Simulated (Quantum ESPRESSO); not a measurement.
# Li2O (Fm-3m): Raman and infrared activity

Aim: Raman and infrared lines of Li2O (Fm-3m).

Program: Quantum ESPRESSO 8.0 development, patched. Level of theory: DFT LDA, scalar-relativistic, plane waves, PseudoDojo norm-conserving pseudopotentials. Results are calculated unless marked as measured.

**What experiment says.**

“Metastable Cation-Disordered Niobium Tungsten Oxides as Li-ion Battery Anode Materials” (2023, arxiv:2306.08735) reports for Li2O, antifluorite, by Raman spectroscopy (reference compound, spectrum in the supplementary information): Raman mode (T2g) about 520 cm⁻¹ [reference compound quoted in passing for comparison; spectrum shown only in the …].

## Step 1: The structure

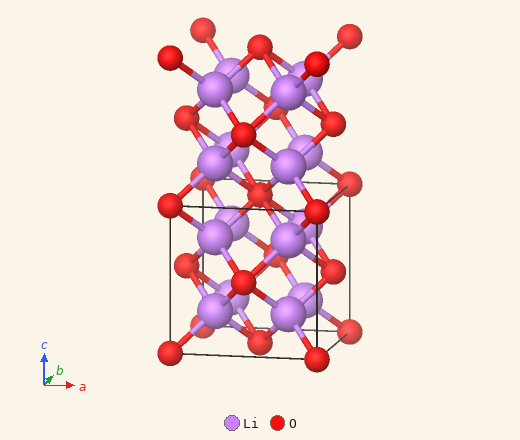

The cell as given, slightly off an axis (lithium purple, oxygen red). 1×1×2 cells are drawn. This picture shows the conventional cell, with its axes. Some periodic images of atoms are drawn too.

## Step 2: A first look

A cheap run with smearing and empty bands tells whether the crystal has a gap, which decides between fixed occupations and smearing later on.

Contents of probe.in:

```
 &control
    calculation='scf',
    prefix='x',
    outdir='./tmp',
    pseudo_dir='./pseudo',
    tprnfor=.true.,
    tstress=.true.,
    verbosity='high',
 /
 &system
    ibrav=0,
    nat=3,
    ntyp=2,
    ecutwfc=84.0,
    occupations='smearing',
    smearing='gaussian',
    degauss=0.01,
 /
 &electrons
    conv_thr=1.0d-07,
    mixing_beta=0.7,
    electron_maxstep=100,
 /
ATOMIC_SPECIES
 Li      6.9400  Li.upf
 O      15.9990  O.upf
CELL_PARAMETERS angstrom
    -2.305000000    0.000000000    2.305000000
     0.000000000    2.305000000    2.305000000
    -2.305000000    2.305000000    0.000000000
ATOMIC_POSITIONS crystal
 Li     0.750000000   0.750000000   0.750000000
 Li     0.250000000   0.250000000   0.250000000
 O      0.000000000   0.000000000   0.000000000
K_POINTS automatic
 6 6 6 0 0 0
```

The run is started by

```
$ OMP_NUM_THREADS=1 mpirun -n 4 pw.x -nk 4 -in probe.in > probe.out
```

The program printed:

```text
[banners, grids, parts of the stress and lines that vanish by symmetry left out]
Program PWSCF v.8.0dev
     Message from routine setup:
     using ibrav=0 with symmetry is DISCOURAGED, use correct ibrav instead
[...]
kinetic-energy cutoff     =      84.0000  Ry
     charge density cutoff     =     336.0000  Ry
     scf convergence threshold =      1.0E-07
[...]
Exchange-correlation= SLA-PW-NOGX-NOGC
                           (   1   4   0   0   0   0   0)
[...]
48 Sym. Ops., with inversion, found
[...]
(     0          1          0      )
                  (     0          0          1      )
[...]
(  0.0000000  1.0000000  0.0000000 )
                  (  0.0000000  0.0000000  1.0000000 )
[...]
(     1          0         -1      )
                  (     0          0         -1      )
[...]
(     0          1         -1      )
                  (     0          1          0      )
[...]
( -1.0000000  0.0000000  0.0000000 )
                  (  0.0000000  1.0000000  0.0000000 )
[...]
number of k points=    16  Gaussian smearing, width (Ry)=  0.0100
[...]
End of self-consistent calculation
[...]
the Fermi energy is     3.6563 ev
!    total energy              =     -61.75119427 Ry
[...]
convergence has been achieved in   7 iterations
[...]
atom    1 type  1   force =    -0.00000000    0.00000000    0.00000000
     atom    2 type  1   force =     0.00000000    0.00000000    0.00000000
     atom    3 type  2   force =    -0.00000000   -0.00000000   -0.00000000
[...]
Total force =     0.000000     Total SCF correction =     0.000000
[...]
total   stress  (Ry/bohr**3)                   (kbar)     P=      -63.88
[...]
XML data file, charge density, pseudopotentials, collected wavefunctions

   JOB DONE.
```

Run time: 3.5 s. Hardware: 4 MPI ranks of Intel Xeon at 2.70GHz, shared host; 8.2 s of CPU time.

This step gave:

```
volume per atom   : 8.164 Å³
pressure          : -6.388 GPa
gap on the k-mesh : 4.840 eV
```

A gap of 4.8 eV opens on this mesh, so the crystal is taken as an insulator; the start stands at -6.4 GPa.

## Step 3: Relaxing the cell and atoms

The relaxation runs at a cutoff a fifth above that of the response, since stress converges more slowly with the basis than frequencies do. Forces and stress are brought to rest with tight thresholds.

Contents of relax.in:

```
 &control
    calculation='vc-relax',
    prefix='x',
    outdir='./tmp',
    pseudo_dir='./pseudo',
    tprnfor=.true.,
    tstress=.true.,
    forc_conv_thr=2.0d-05,
    etot_conv_thr=1.0d-07,
    nstep=40,
 /
 &system
    ibrav=0,
    nat=3,
    ntyp=2,
    ecutwfc=101,
    occupations='fixed',
    nbnd=8,
 /
 &electrons
    conv_thr=1.0d-11,
    mixing_beta=0.7,
    electron_maxstep=100,
 /
 &ions
 /
 &cell
    press_conv_thr=0.2,
 /
ATOMIC_SPECIES
 Li      6.9400  Li.upf
 O      15.9990  O.upf
CELL_PARAMETERS angstrom
    -2.305000000    0.000000000    2.305000000
     0.000000000    2.305000000    2.305000000
    -2.305000000    2.305000000    0.000000000
ATOMIC_POSITIONS crystal
 Li     0.750000000   0.750000000   0.750000000
 Li     0.250000000   0.250000000   0.250000000
 O      0.000000000   0.000000000   0.000000000
K_POINTS automatic
 8 8 8 0 0 0
```

The run is started by

```
$ OMP_NUM_THREADS=1 mpirun -n 4 pw.x -nk 4 -in relax.in > relax.out
```

The program printed:

```text
[banners, grids, parts of the stress and lines that vanish by symmetry left out]
[banner, memory and clock lines left out]
Program PWSCF v.8.0dev

[...]
kinetic-energy cutoff     =     101.0000  Ry
     charge density cutoff     =     404.0000  Ry
     scf convergence threshold =      1.0E-11
[...]
energy convergence thresh.=      1.0E-07
     force convergence thresh. =      2.0E-05
     press convergence thresh. =      2.0E-01
     Exchange-correlation= SLA-PW-NOGX-NOGC
                           (   1   4   0   0   0   0   0)
[...]
48 Sym. Ops., with inversion, found
[...]
number of k points=    29
[...]
End of self-consistent calculation
[...]
highest occupied, lowest unoccupied level (ev):     2.4691    7.3098
!    total energy              =     -61.75122325 Ry
[...]
convergence has been achieved in  11 iterations
[...]
atom    1 type  1   force =    -0.00000000   -0.00000000    0.00000000
     atom    2 type  1   force =     0.00000000    0.00000000    0.00000000
     atom    3 type  2   force =     0.00000000    0.00000000    0.00000000
     Total force =     0.000000     Total SCF correction =     0.000000
[...]
total   stress  (Ry/bohr**3)                   (kbar)     P=      -63.35
[...]
number of bfgs steps    =   0
[...]
CELL_PARAMETERS (angstrom)
[...]
ATOMIC_POSITIONS (crystal)
Li               0.7500000000        0.7500000000        0.7500000000
Li               0.2500000000        0.2500000000        0.2500000000
O               -0.0000000000        0.0000000000       -0.0000000000
[...]
New effective cutoffs (rho, wfc):  412.50  103.19
[...]
End of self-consistent calculation
[...]
highest occupied, lowest unoccupied level (ev):     2.6910    7.5915
!    total energy              =     -61.75308244 Ry
[...]
convergence has been achieved in   6 iterations
[...]
atom    1 type  1   force =     0.00000000    0.00000000   -0.00000000
     atom    2 type  1   force =    -0.00000000   -0.00000000    0.00000000
     atom    3 type  2   force =     0.00000000    0.00000000    0.00000000
     Total force =     0.000000     Total SCF correction =     0.000000
[...]
total   stress  (Ry/bohr**3)                   (kbar)     P=      -39.55
[...]
number of bfgs steps    =   1
[...]
CELL_PARAMETERS (angstrom)
[...]
ATOMIC_POSITIONS (crystal)
Li               0.7500000000        0.7500000000        0.7500000000
[...]
New effective cutoffs (rho, wfc):  426.31  106.65
[...]
End of self-consistent calculation
[...]
highest occupied, lowest unoccupied level (ev):     3.0449    8.0351
!    total energy              =     -61.75407928 Ry
[...]
convergence has been achieved in   8 iterations
[...]
atom    1 type  1   force =    -0.00000000   -0.00000000   -0.00000000
     atom    2 type  1   force =     0.00000000    0.00000000    0.00000000
     atom    3 type  2   force =     0.00000000    0.00000000    0.00000000
     Total force =     0.000000     Total SCF correction =     0.000000
[...]
total   stress  (Ry/bohr**3)                   (kbar)     P=        3.28
[...]
number of bfgs steps    =   2
[...]
CELL_PARAMETERS (angstrom)
[...]
ATOMIC_POSITIONS (crystal)
[...]
New effective cutoffs (rho, wfc):  425.25  106.38
[...]
End of self-consistent calculation
[...]
highest occupied, lowest unoccupied level (ev):     3.0177    8.0012
!    total energy              =     -61.75408512 Ry
[...]
convergence has been achieved in   5 iterations
[...]
atom    1 type  1   force =     0.00000000   -0.00000000   -0.00000000
     atom    2 type  1   force =    -0.00000000    0.00000000   -0.00000000
     atom    3 type  2   force =     0.00000000    0.00000000    0.00000000
     Total force =     0.000000     Total SCF correction =     0.000000
[...]
total   stress  (Ry/bohr**3)                   (kbar)     P=       -0.23
[...]
number of bfgs steps    =   3
[...]
CELL_PARAMETERS (angstrom)
[...]
ATOMIC_POSITIONS (crystal)
[...]
New effective cutoffs (rho, wfc):  425.32  106.40
[...]
End of self-consistent calculation
[...]
highest occupied, lowest unoccupied level (ev):     3.0195    8.0034
!    total energy              =     -61.75408515 Ry
[...]
convergence has been achieved in   4 iterations
[...]
atom    1 type  1   force =    -0.00000000   -0.00000000    0.00000000
     atom    2 type  1   force =     0.00000000    0.00000000    0.00000000
     atom    3 type  2   force =    -0.00000000    0.00000000    0.00000000
     Total force =     0.000000     Total SCF correction =     0.000000
[...]
total   stress  (Ry/bohr**3)                   (kbar)     P=       -0.00
[...]
bfgs converged in   5 scf cycles and   4 bfgs steps
[...]
End of BFGS Geometry Optimization
     Final enthalpy           =     -61.7540851516 Ry
     File ./tmp/x.bfgs deleted, as requested
[...]
CELL_PARAMETERS (angstrom)
[...]
ATOMIC_POSITIONS (crystal)
[...]
Li               0.2500000000        0.2500000000        0.2500000000
O               -0.0000000000        0.0000000000       -0.0000000000
[...]
Final scf calculation at the relaxed structure.
[...]
kinetic-energy cutoff     =     101.0000  Ry
     charge density cutoff     =     404.0000  Ry
     scf convergence threshold =      1.0E-13
[...]
press convergence thresh. =      2.0E-01
     Exchange-correlation= SLA-PW-NOGX-NOGC
                           (   1   4   0   0   0   0   0)
[...]
48 Sym. Ops., with inversion, found
[...]
number of k points=    29
[...]
End of self-consistent calculation
[...]
highest occupied, lowest unoccupied level (ev):     3.0195    8.0034
!    total energy              =     -61.75408279 Ry
[...]
convergence has been achieved in  13 iterations
[...]
atom    1 type  1   force =     0.00000000   -0.00000000    0.00000000
     atom    2 type  1   force =     0.00000000    0.00000000    0.00000000
     atom    3 type  2   force =    -0.00000000   -0.00000000    0.00000000
     Total force =     0.000000     Total SCF correction =     0.000000
[...]
total   stress  (Ry/bohr**3)                   (kbar)     P=       -0.01
[...]
XML data file, charge density, pseudopotentials, collected wavefunctions
```

The job ended after 21 s (4 MPI ranks; 82 s of CPU time).

The steps of the relaxation:

| step | energy less that of the first step (eV) | largest force (eV/Å) | pressure (GPa) | volume (Å³) |
| --- | --- | --- | --- | --- |
| 1 | 0.0000 | 0.0000 | -6.33 | 24.49 |
| 2 | -0.0253 | 0.0000 | -3.95 | 23.71 |
| 3 | -0.0389 | 0.0000 | 0.33 | 22.57 |
| 4 | -0.0389 | 0.0000 | -0.02 | 22.65 |
| 5 | -0.0389 | 0.0000 | 0.00 | 22.65 |
| 6 | -0.0389 | 0.0000 | 0.00 | 22.65 |

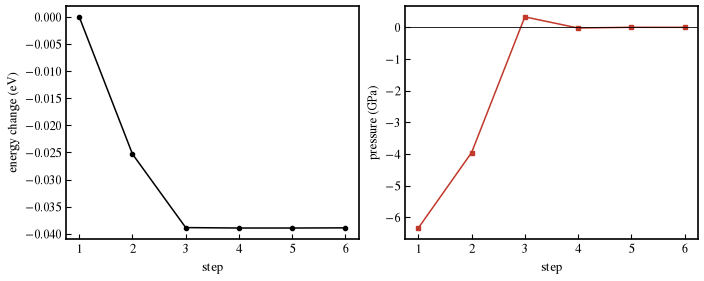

Energy and pressure along the relaxation.

| conventional cell, symmetrised | before | after | change |
| --- | --- | --- | --- |
| a (Å) | 4.610 | 4.491 | -2.6 % |
| b (Å) | 4.610 | 4.491 | -2.6 % |
| c (Å) | 4.610 | 4.491 | -2.6 % |
| volume (Å³/atom) | 8.16 | 7.55 | -7.5 % |

The relaxed structure:

```cif
data_structure
_symmetry_space_group_name_H-M 'P 1'
_symmetry_Int_Tables_number 1
_cell_length_a 3.1757
_cell_length_b 3.1757
_cell_length_c 3.1757
_cell_angle_alpha 60.000
_cell_angle_beta 60.000
_cell_angle_gamma 60.000
_cell_volume 22.65
loop_
_atom_site_label
_atom_site_type_symbol
_atom_site_fract_x
_atom_site_fract_y
_atom_site_fract_z
_atom_site_occupancy
Li1 Li 0.75000 0.75000 0.75000 1
Li2 Li 0.25000 0.25000 0.25000 1
O3 O 0.00000 0.00000 0.00000 1
```

The last row of the table of steps is pw.x's closing run on a basis chosen anew for the final cell, so its energy can jump.

This step gave:

- volume per atom: 7.549 Å³
- pressure: -0.001 GPa
- gap on the k-mesh: 4.984 eV

The volume changes by -7.5 % from the cell with which this run began.

## Step 4: Ground state

Perturbation theory inherits every error of the wavefunctions, so the threshold is set near the limit of the arithmetic. With a gap, occupations are fixed, which also allows the response to an electric field.

Contents of scf.in:

```
 &control
    calculation='scf',
    prefix='x',
    outdir='./tmp',
    pseudo_dir='./pseudo',
    tprnfor=.true.,
    tstress=.true.,
 /
 &system
    ibrav=0,
    nat=3,
    ntyp=2,
    ecutwfc=84.0,
    occupations='fixed',
    nbnd=8,
 /
 &electrons
    conv_thr=1.0d-12,
    mixing_beta=0.7,
    electron_maxstep=100,
 /
ATOMIC_SPECIES
 Li      6.9400  Li.upf
 O      15.9990  O.upf
CELL_PARAMETERS angstrom
    -2.245547870    0.000000000    2.245547870
     0.000000000    2.245547870    2.245547870
    -2.245547870    2.245547870    0.000000000
ATOMIC_POSITIONS crystal
 Li     0.750000000   0.750000000   0.750000000
 Li     0.250000000   0.250000000   0.250000000
 O      0.000000000   0.000000000   0.000000000
K_POINTS automatic
 8 8 8 0 0 0
```

The run is started by

```
$ OMP_NUM_THREADS=1 mpirun -n 4 pw.x -nk 4 -in scf.in > scf.out
```

The program printed:

```text
[banners, grids, parts of the stress and lines that vanish by symmetry left out]
[banner, memory and clock lines left out]
Program PWSCF v.8.0dev

[...]
kinetic-energy cutoff     =      84.0000  Ry
     charge density cutoff     =     336.0000  Ry
     scf convergence threshold =      1.0E-12
[...]
Exchange-correlation= SLA-PW-NOGX-NOGC
                           (   1   4   0   0   0   0   0)
[...]
48 Sym. Ops., with inversion, found
[...]
number of k points=    29
[...]
End of self-consistent calculation
[...]
highest occupied, lowest unoccupied level (ev):     3.0195    8.0034
!    total energy              =     -61.75405748 Ry
[...]
convergence has been achieved in  12 iterations
[...]
atom    1 type  1   force =    -0.00000000   -0.00000000    0.00000000
     atom    2 type  1   force =    -0.00000000   -0.00000000   -0.00000000
     atom    3 type  2   force =     0.00000000   -0.00000000    0.00000000
     Total force =     0.000000     Total SCF correction =     0.000000
[...]
total   stress  (Ry/bohr**3)                   (kbar)     P=       -0.32
[...]
XML data file, charge density, pseudopotentials, collected wavefunctions
```

Wall time 4.1 s (4 MPI ranks).

Read from the output:

```
pressure : -0.032 GPa
```

The cell stands at -0.032 GPa, close enough for phonons.

[end of part 1 of 2]

[Host names and launcher messages were left out of these logs when they were recorded.]

[Logs are printed without paths, hosts, clocks, repeated set-up lines and the standing remarks that a program may print on its own settings, such as how far it seeks lower states.]

[Hosts, paths, dates, database ids (printed as entryN), source tags and the programs' standing remarks are cut or masked in the printed files.]
